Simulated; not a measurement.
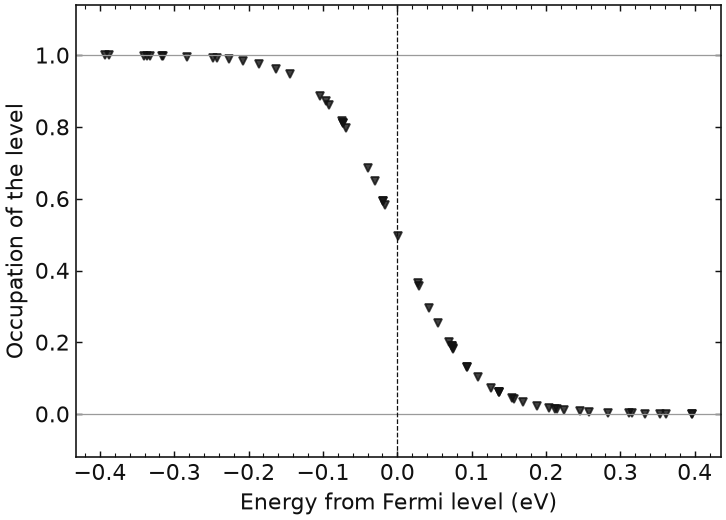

Occupations of the one-electron levels of the k mesh against their energy, from a run on TaN, space group Fm-3m, 2 atoms in the cell, with the program.

Which smearing scheme was used (Fermi-Dirac, Gaussian, Methfessel-Paxton or cold), and about what width?

Answer. Fermi-Dirac smearing with a width of 0.05 eV. The occupations stay between 0 and 1 and have long exponential tails; the slope at the Fermi level is 1/(4 × width).

Run time: the run behind this (2 atoms in its input) needed 17 s (wall time) on one thread of Arm Neoverse V2. The host was shared, and the program was a development build.
